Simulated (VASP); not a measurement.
# Bi2S3 (Bismuthinite): structure and properties in VASP, part 2 of 5

Wanted: the relaxed cell of Bi2S3 (Bismuthinite) and its properties. The start is a cell from a database of measured crystal structures.

VASP 6.6.1, plane waves and PAW; the level of theory is named at each step.

So far: The structure; Relaxing cell and atoms (optB86b-vdW).

### 2. Relaxing cell and atoms (optB86b-vdW) (continued)

Level of this step: optB86b-vdW; plane waves and PAW (Bi_d, S) (VASP).

Relaxation path (22 of 24):

```
step  energy less that of the first step (eV)  largest force (eV/Å)  pressure (GPa)  volume (Å³)
   1                                   0.0000                0.3997            1.11       501.67
   2                                  -0.0371                0.0912           -1.27       514.39
   3                                  -0.0578                0.1281           -0.41       509.54
   4                                  -0.0761                0.1181           -0.24       506.68
   5                                  -0.0900                0.1082            0.12       501.22
   6                                  -0.1015                0.0747           -0.07       500.36
   8                                  -0.1056                0.0591            0.15       497.76
   9                                  -0.1056                0.0594            0.18       497.57
  10                                  -0.1088                0.0423            0.06       498.04
  11                                  -0.1098                0.0516           -0.05       498.45
  12                                  -0.1112                0.0450            0.00       498.01
  13                                  -0.1121                0.0371            0.07       497.42
  14                                  -0.1121                0.0375            0.09       497.23
  15                                  -0.1130                0.0294           -0.02       497.77
  16                                  -0.1131                0.0290           -0.06       497.94
  17                                  -0.1137                0.0232           -0.02       497.55
  19                                  -0.1140                0.0309            0.04       497.02
  20                                  -0.1143                0.0152           -0.02       497.15
  21                                  -0.1143                0.0164           -0.04       497.18
  22                                  -0.1145                0.0148            0.02       496.72
  23                                  -0.1145                0.0146            0.02       496.70
  24                                  -0.1146                0.0086            0.01       496.78
```

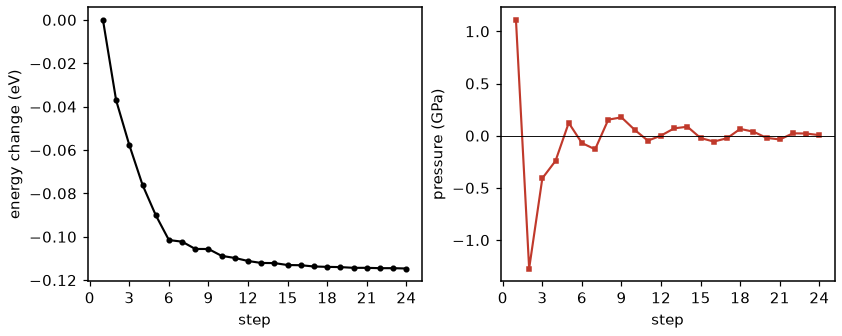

Energy and pressure along the relaxation.

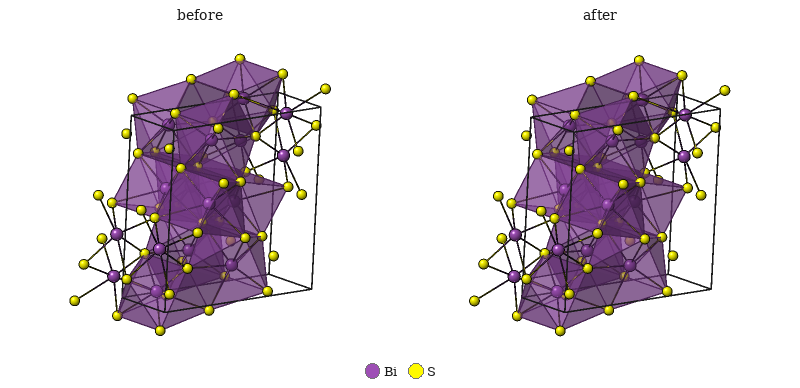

Before and after, at one scale. Bonds to atoms that aren't drawn are left out.

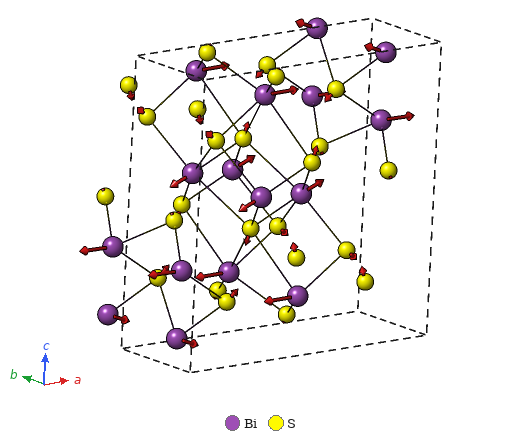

Displacements in the relaxation, exaggerated, measured against the changing cell; the longest in the cell stands for 0.10 Å. Bonds to atoms that aren't drawn are left out. 1×2×1 cells are drawn.

```
conventional cell, symmetrised  before   after  change
                         a (Å)  11.305  11.267  -0.3 %
                         b (Å)   3.981   3.993  +0.3 %
                         c (Å)  11.147  11.041  -1.0 %
              volume (Å³/atom)   25.08   24.84  -1.0 %
```

The atoms that moved most (Å, as changes of fractional coordinates times the final cell):

```
atom      dx     dy      dz  length
 Bi1  -0.096  0.000  -0.001   0.096
 Bi3  -0.096  0.000   0.001   0.096
 Bi2   0.096  0.000  -0.001   0.096
 Bi4   0.096  0.000   0.001   0.096
 Bi7   0.058  0.000  -0.022   0.062
 Bi6  -0.058  0.000   0.022   0.062
 Bi8  -0.058  0.000  -0.022   0.062
 Bi5   0.058  0.000   0.022   0.062
```

Final coordinates:

```
Bi S
1.0
    11.26703    0.00000    0.00000
     0.00000    3.99348    0.00000
     0.00000    0.00000   11.04089
Bi S
8 12
Direct
  0.50797 0.25000 0.17470
  0.99203 0.75000 0.67470
  0.00797 0.25000 0.32530
  0.49203 0.75000 0.82530
  0.66471 0.75000 0.46746
  0.83529 0.25000 0.96746
  0.16471 0.75000 0.03254
  0.33529 0.25000 0.53254
  0.62275 0.75000 0.05691
  0.87725 0.25000 0.55691
  0.12275 0.75000 0.44309
  0.37725 0.25000 0.94309
  0.71744 0.25000 0.30447
  0.78256 0.75000 0.80447
  0.21744 0.25000 0.19553
  0.28256 0.75000 0.69553
  0.44998 0.75000 0.37042
  0.05002 0.25000 0.87042
  0.94998 0.75000 0.12958
  0.55002 0.25000 0.62958
```

This step gave:

| Item | Value |
| --- | --- |
| electrons | 192 |
| bands | 119 |
| irreducible k points | 16 |
| symmetry operations | 8 |
| free energy (TOTEN) | -45.11 eV |
| Fermi energy | 5.541 eV |
| pressure | 0.005695 GPa |
| metallic | no |
| valence top at k | 0.5, 0, 0 |
| conduction bottom at k | 0, 0, 0 |
| least direct gap at k | 0, 0, 0 |
| SCF cycles over all ionic steps | 180 |
| gap on the k-mesh | 1.268 eV |
| least direct gap on the k-mesh | 1.337 eV |

It ends with a largest force of 0.009 eV/Å and a pressure of 0.01 GPa. The volume lies -1.0 % from that of the database's start, which holds the thermal and zero-point expansion of its experiment.

### 3. Density, ELF and potential (optB86b-vdW)

A single point on the relaxed cell gives a clean self-consistent state, with density, ELF and potential written out.

Contents of INCAR:

```
SYSTEM = Bi2S3
PREC = Accurate
ENCUT = 400
EDIFF = 1E-06
NELM = 100
ISMEAR = 0
SIGMA = 0.05
LREAL = .FALSE.
ALGO = Normal
GGA = MK
AGGAC = 0
LUSE_VDW = .TRUE.
PARAM1 = 0.1234
PARAM2 = 1
LASPH = .TRUE.
NBANDS = 119
LORBIT = 11
LWAVE = .FALSE.
LCHARG = .TRUE.
NCORE = 4
ISIF = 2
LELF = .TRUE.
LVHAR = .TRUE.
```

Contents of POSCAR:

```
Bi2S3
1.0
   11.2670334056      0.0000000000      0.0000000000
    0.0000000000      3.9934756323      0.0000000000
    0.0000000000      0.0000000000     11.0408940937
Bi S
8 12
Direct
    0.5079666653      0.2500000000      0.1746960804
    0.9920333347      0.7500000000      0.6746960804
    0.0079666653      0.2500000000      0.3253039196
    0.4920333347      0.7500000000      0.8253039196
    0.6647133018      0.7500000000      0.4674614958
    0.8352866982      0.2500000000      0.9674614958
    0.1647133018      0.7500000000      0.0325385042
    0.3352866982      0.2500000000      0.5325385042
    0.6227484775      0.7500000000      0.0569125852
    0.8772515225      0.2500000000      0.5569125852
    0.1227484775      0.7500000000      0.4430874148
    0.3772515225      0.2500000000      0.9430874148
    0.7174425247      0.2500000000      0.3044650375
    0.7825574753      0.7500000000      0.8044650375
    0.2174425247      0.2500000000      0.1955349625
    0.2825574753      0.7500000000      0.6955349625
    0.4499823111      0.7500000000      0.3704192596
    0.0500176889      0.2500000000      0.8704192596
    0.9499823111      0.7500000000      0.1295807404
    0.5500176889      0.2500000000      0.6295807404
```

Contents of KPOINTS:

```
Automatic mesh
0
Gamma
2 6 2
0 0 0
```

Potentials, in the order of the species: Bi_d and S (PBE family, release 64).

Run with:

```sh
mpirun -np 8 vasp_std
```

The program printed:

```text
[banner, memory and clock lines left out]
running    8 mpi-ranks, on    1 nodes
 distrk:  each k-point on    8 cores,    1 groups
 distr:  one band on    4 cores,    2 groups

 POSCAR found type information on POSCAR BiS
 POSCAR found :  2 types and      20 ions
 [... a notice as in an earlier step ...]

 [... a notice as in an earlier step ...]

 [... a notice as in an earlier step ...]

 LDA part: xc-table for (Slater+PW92), standard interpolation
|                                                                             |
|           W    W    AA    RRRRR   N    N  II  N    N   GGGG   !!!           |
|           W    W   A  A   R    R  NN   N  II  NN   N  G    G  !!!           |
|           W    W  A    A  R    R  N N  N  II  N N  N  G       !!!           |
|           W WW W  AAAAAA  RRRRR   N  N N  II  N  N N  G  GGG   !            |
|           WW  WW  A    A  R   R   N   NN  II  N   NN  G    G                |
|           W    W  A    A  R    R  N    N  II  N    N   GGGG   !!!           |
|                                                                             |
|     The number of bands has been changed from the values supplied in        |
|     The orbitals not found in the WAVECAR file will be initialized with     |
|     random numbers, which is usually adequate. For correlated               |
|     calculations, however, you should redo the groundstate calculation.     |
|     I found NBANDS = 119. Now, NBANDS = 120.                                |
|                                                                             |

 POSCAR, INCAR and KPOINTS ok, starting setup
 FFT: planning ... GRIDC
 FFT: planning ... GRID_SOFT
 FFT: planning ... GRID
 WAVECAR not read
 entering main loop
       N       E                     dE             d eps       ncg     rms          rms(c)
DAV:   1     0.209390980172E+04    0.20939E+04   -0.76973E+04  3856   0.145E+03
DAV:   2     0.287030216831E+03   -0.18069E+04   -0.17341E+04  4008   0.414E+02
DAV:   3    -0.261506390364E+02   -0.31318E+03   -0.29661E+03  4632   0.191E+02
DAV:   4    -0.495153466202E+02   -0.23365E+02   -0.22784E+02  4504   0.510E+01
DAV:   5    -0.507660128616E+02   -0.12507E+01   -0.12434E+01  5112   0.114E+01    0.164E+01
DAV:   6    -0.449564045078E+02    0.58096E+01   -0.10285E+01  5088   0.106E+01    0.114E+01
DAV:   7    -0.450998943139E+02   -0.14349E+00   -0.28288E+00  4696   0.341E+00    0.677E+00
DAV:   8    -0.451241156952E+02   -0.24221E-01   -0.30927E-01  4944   0.244E+00    0.711E-01
DAV:   9    -0.451039850046E+02    0.20131E-01   -0.58529E-02  4752   0.107E+00    0.413E-01
DAV:  10    -0.451053383424E+02   -0.13533E-02   -0.10325E-02  4840   0.253E-01    0.178E-01
DAV:  11    -0.451057787063E+02   -0.44036E-03   -0.76527E-04  5576   0.923E-02    0.103E-01
DAV:  12    -0.451058501132E+02   -0.71407E-04   -0.13632E-04  4400   0.370E-02    0.355E-02
DAV:  13    -0.451058676338E+02   -0.17521E-04   -0.39641E-05  4168   0.196E-02    0.173E-02
DAV:  14    -0.451058695187E+02   -0.18849E-05   -0.48751E-06  3824   0.739E-03    0.801E-03
DAV:  15    -0.451058697052E+02   -0.18652E-06   -0.31432E-06  3152   0.796E-03
   1 F= -.45105870E+02 E0= -.45105870E+02  d E =-.855742E-14
```

It took 4.9 min on 8 MPI ranks of AMD EPYC 7R43, shared host; peak memory 2.5 GiB; 35 min of CPU time.

From OUTCAR (step 3):

```text
  LATTYP: Found a simple orthorhombic cell.
 ALAT       =     3.9934756323
 B/A-ratio  =     2.7647330572
 C/A-ratio  =     2.8213602493

 Found     16 irreducible k-points:

   k-points           NKPTS =     16   k-points in BZ     NKDIM =     16   number of bands    NBANDS=    120

   dimension x,y,z NGX =    80 NGY =   28 NGZ =   72
   dimension x,y,z NGXF=   160 NGYF=   56 NGZF=  144

   ENCUT  =  400.0 eV  29.40 Ry    5.42 a.u.  18.37  6.51 18.00*2*pi/ulx,y,z

   NELECT =     192.0000    total number of electrons

 E-fermi :   5.5196

 k-point     1 :       0.0000    0.0000    0.0000
  band No.  band energies     occupation
    ...
     92       4.8268      2.00000
     93       5.0629      2.00000
     94       5.0937      2.00000
     95       5.0940      2.00000
     96       5.1936      2.00000
     97       6.5305      0.00000
     98       7.0145      0.00000
     99       7.0887      0.00000
    100       7.4639      0.00000
    101       7.7112      0.00000
    ...

 k-point     2 :       0.5000    0.0000    0.0000
  band No.  band energies     occupation
    ...
     92       4.8850      2.00000
     93       4.9698      2.00000
     94       4.9698      2.00000
     95       5.2630      2.00000
     96       5.2630      2.00000
     97       6.9924      0.00000
     98       6.9924      0.00000
     99       7.1151      0.00000
    100       7.1151      0.00000
    101       7.5985      0.00000
    ...

Total vdW correction in eV:     30.5520880

  Total       -0.0585258      0.0301845      0.0132578      0.0000000     -0.0000000      0.0000000
  in kB       -0.1887527      0.0973487      0.0427581      0.0000000     -0.0000000      0.0000000
  external PRESSURE =      -0.0162153 kB  Pullay stress =       0.0000000 kB

  energy-cutoff  :      400.00
  volume of cell :      496.78
      direct lattice vectors                 reciprocal lattice vectors
    11.267033406  0.000000000  0.000000000     0.088754507  0.000000000  0.000000000
     0.000000000  3.993475632  0.000000000     0.000000000  0.250408439  0.000000000
     0.000000000  0.000000000 11.040894094     0.000000000  0.000000000  0.090572375

 POSITION                                       TOTAL-FORCE (eV/Angst)
 -----------------------------------------------------------------------------------
      5.72328      0.99837      1.92880        -0.007896      0.000000     -0.003426
     11.17727      2.99511      7.44925         0.007896      0.000000     -0.003426
      0.08976      0.99837      3.59165        -0.007896      0.000000      0.003426
      5.54376      2.99511      9.11209         0.007896     -0.000000      0.003426
      7.48935      2.99511      5.16119        -0.008306      0.000000     -0.000715
      9.41120      0.99837     10.68164         0.008306      0.000000     -0.000715
      1.85583      2.99511      0.35925        -0.008306      0.000000      0.000715
      3.77769      0.99837      5.87970         0.008306      0.000000      0.000715
      7.01653      2.99511      0.62837         0.000588     -0.000000     -0.001400
      9.88402      0.99837      6.14881        -0.000588     -0.000000     -0.001400
      1.38301      2.99511      4.89208         0.000588      0.000000      0.001400
      4.25051      0.99837     10.41253        -0.000588      0.000000      0.001400
      8.08345      0.99837      3.36157         0.000483      0.000000      0.003365
      8.81710      2.99511      8.88201        -0.000483      0.000000      0.003365
      2.44993      0.99837      2.15888         0.000483      0.000000     -0.003365
      3.18358      2.99511      7.67933        -0.000483     -0.000000     -0.003365
      5.06997      2.99511      4.08976         0.002368      0.000000     -0.003201
      0.56355      0.99837      9.61021        -0.002368      0.000000     -0.003201
     10.70348      2.99511      1.43069         0.002368      0.000000      0.003201
      6.19707      0.99837      6.95113        -0.002368     -0.000000      0.003201
 -----------------------------------------------------------------------------------
    total drift:                               -0.000000     -0.000000      0.000000

  FREE ENERGIE OF THE ION-ELECTRON SYSTEM (eV)
  ---------------------------------------------------
  free  energy   TOTEN  =       -45.1058697052 eV

  energy  without entropy=      -45.1058697052  energy(sigma->0) =      -45.10586971

Total vdW correction in eV:     30.5520779

 total charge
# of ion       s       p       d       tot
------------------------------------------
    1        1.619   0.997   9.975  12.591
    2        1.619   0.997   9.975  12.591
    3        1.619   0.997   9.975  12.591
    4        1.619   0.997   9.975  12.591
    5        1.609   1.018   9.972  12.599
    6        1.609   1.018   9.972  12.599
    7        1.609   1.018   9.972  12.599
    8        1.609   1.018   9.972  12.599
    9        1.361   2.326   0.000   3.687
   10        1.361   2.326   0.000   3.687
   11        1.361   2.326   0.000   3.687
   12        1.361   2.326   0.000   3.687
   13        1.363   2.312   0.000   3.675
   14        1.363   2.312   0.000   3.675
   15        1.363   2.312   0.000   3.675
   16        1.363   2.312   0.000   3.675
   17        1.359   2.327   0.000   3.685
   18        1.359   2.327   0.000   3.685
   19        1.359   2.327   0.000   3.685
   20        1.359   2.327   0.000   3.685
--------------------------------------------------
tot         29.243  35.919  79.786 144.948

[... 3 parts as in an earlier step ...]

[... 6 further parts left out ...]
```

Numbers from this step:

```
electronic steps : 15
bands            : 120
Fermi energy     : 5.520 eV
pressure         : -0.001622 GPa
```

Valence electrons inside each PAW sphere by angular momentum. Sphere charges, by row:

```
atom  s (e)  p (e)  d (e)  tot (e)
 Bi1  1.619  0.997  9.975    12.59
 Bi2  1.619  0.997  9.975    12.59
 Bi3  1.619  0.997  9.975    12.59
 Bi4  1.619  0.997  9.975    12.59
 Bi5  1.609  1.018  9.972     12.6
 Bi6  1.609  1.018  9.972     12.6
 Bi7  1.609  1.018  9.972     12.6
 Bi8  1.609  1.018  9.972     12.6
  S9  1.361  2.326      0    3.687
 S10  1.361  2.326      0    3.687
 S11  1.361  2.326      0    3.687
 S12  1.361  2.326      0    3.687
 S13  1.363  2.312      0    3.675
 S14  1.363  2.312      0    3.675
 S15  1.363  2.312      0    3.675
 S16  1.363  2.312      0    3.675
 S17  1.359  2.327      0    3.685
 S18  1.359  2.327      0    3.685
 S19  1.359  2.327      0    3.685
 S20  1.359  2.327      0    3.685
```

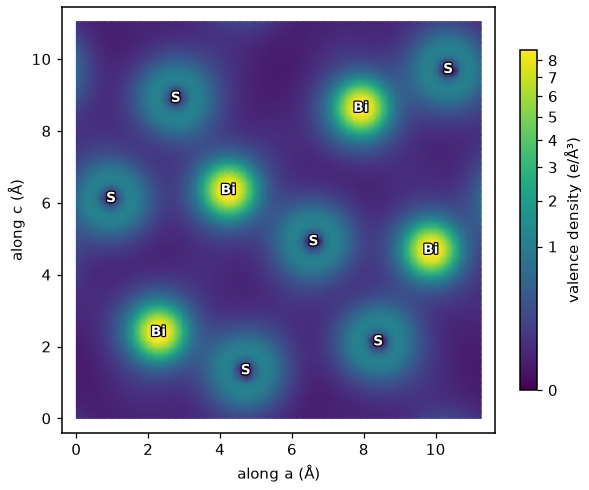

Valence density in the ac plane at fractional y = 0.250, with atoms of Bi and S within 0.2 Å of it. It is the smooth field of the valence electrons, not physical close to the nuclei. The map starts off the cell's origin, so that atoms lie inside it. The colour scale is stretched toward low values.

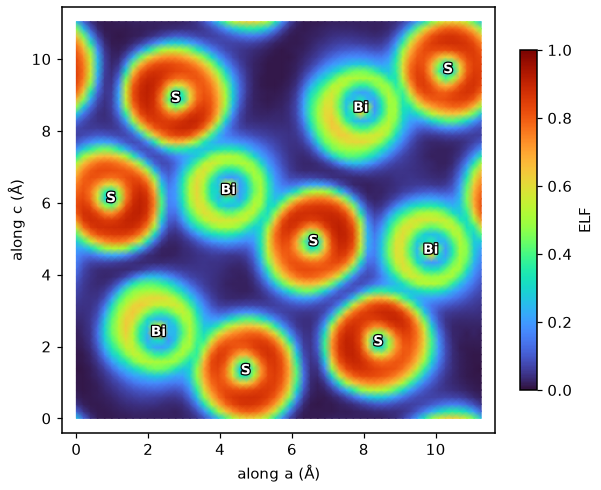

ELF in the ac plane at fractional y = 0.250, with atoms of Bi and S within 0.2 Å of it. It is the smooth field of the valence electrons, not physical close to the nuclei. The map starts off the cell's origin, so that atoms lie inside it.

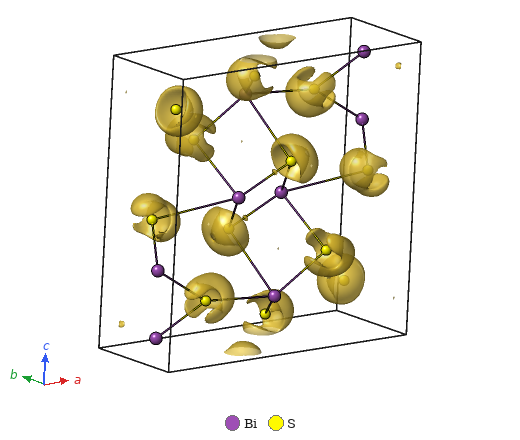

Surface of ELF = 0.85. Bonds to atoms that aren't drawn are left out.

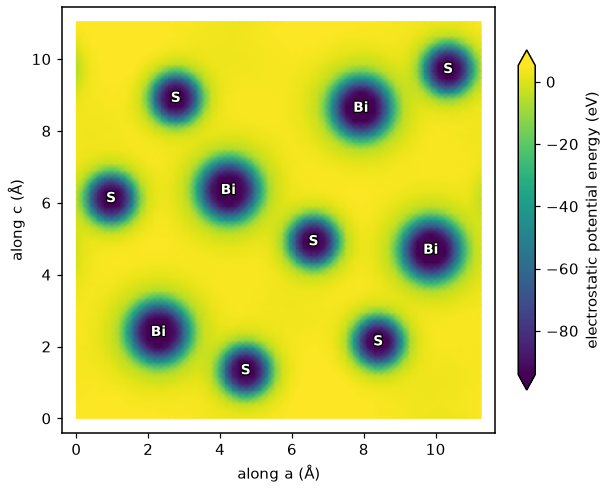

Electrostatic potential energy in the ac plane at fractional y = 0.250, with atoms of Bi and S within 0.2 Å of it. With pseudopotentials it is smooth inside the atoms' cores, unlike the true potential. The map starts off the cell's origin, so that atoms lie inside it.

In this run the pressure is 0.00 GPa, small enough to go on.

[end of part 2 of 5]

[Lines on the potential files, build, host, timing and source positions are cut from VASP's logs without a mark.]

[Logs are printed without paths, hosts, clocks, repeated set-up lines and the standing remarks that a program may print on its own settings, such as how far it seeks lower states.]

[Hosts, paths, dates, database ids (printed as entryN), source tags and the programs' standing remarks are cut or masked in the printed files.]

[A measured line is paired with the nearest computed mode of its activity, which favours agreement.]

[In band tables of VASP the shares of atoms and orbitals are scaled to a sum of 1 inside the atoms' spheres.]
